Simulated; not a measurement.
## A ladder of methods for C6H7N (aniline)

C6H7N: 14 atoms, total charge 0, spin state singlet. SMILES: `Nc1ccccc1`. The shape is that of a PBE0-D4/def2-TZVP optimisation. This is one conformer, not always the lowest.

Quantity: the atomisation enthalpy at 298 K, in kJ/mol. The values are calculated. The thermal term (zero-point and 298 K enthalpy, harmonic and unscaled) is that of HF/3-21G; the spin-orbit lowering of the free atoms at 298 K, 0.1 kJ/mol by their spectra, is taken off.

**What was measured.** CRC Handbook of Chemistry and Physics gives the atomisation enthalpy at 298 K of the gas as 6212 kJ/mol.

| level | kind | program | value (kJ/mol) | computed − measured |
| --- | --- | --- | --- | --- |
| HF/6-31G* (spherical functions) | Hartree–Fock | unnamed code | 4395 | -1817 |
| BLYP/6-31G* (spherical functions) | GGA | unnamed code | 6155 | -57 |
| PBE/6-31G* (spherical functions) | GGA | unnamed code | 6406 | +194 |
| revPBE/6-31G* (spherical functions) | GGA | unnamed code | 6154 | -58 |
| B3LYP/6-31G* (spherical functions) | global hybrid | unnamed code | 6151 | -61 |
| PBE0/6-31G* (spherical functions) | global hybrid | unnamed code | 6255 | +43 |
| MP2/6-31G* (spherical functions) | perturbation theory | unnamed code | 5795 | -417 |
| CCSD(T)/6-31G* (spherical functions) | coupled cluster or CI | unnamed code | 5655 | -557 |

Nearest: PBE0/6-31G* (spherical functions) (+43 kJ/mol); farthest: HF/6-31G* (spherical functions) (-1817 kJ/mol). Computed less measured by kind, in kJ/mol (of the ab initio rows, those in 6-31G*): Hartree–Fock -1817; GGA -58 to +194; global hybrid -61 to +43; perturbation theory -417; coupled cluster or CI -557. Wave-function methods converge slowly with the basis and bind too weakly in sets of this size; that is part of their error here.

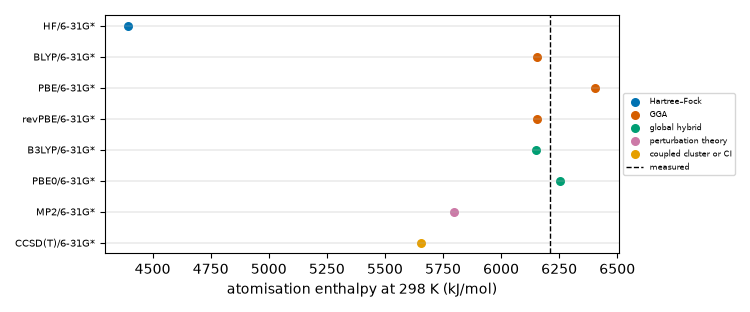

The values of the table, level by level.

Cost: 31 timed runs behind this took 0.04 to 55 s of wall time each (median 0.16 s), on one thread of Arm Neoverse V2 or Intel Xeon 6975P-C (Granite Rapids). Launch command of the longest: `dft run input.yaml --threads 1 --pin off --max-ram 3480MiB --events-out events.jsonl --progress --plain --runs-dir runs`. The hosts were shared, so the times are rough. The program was a development build.
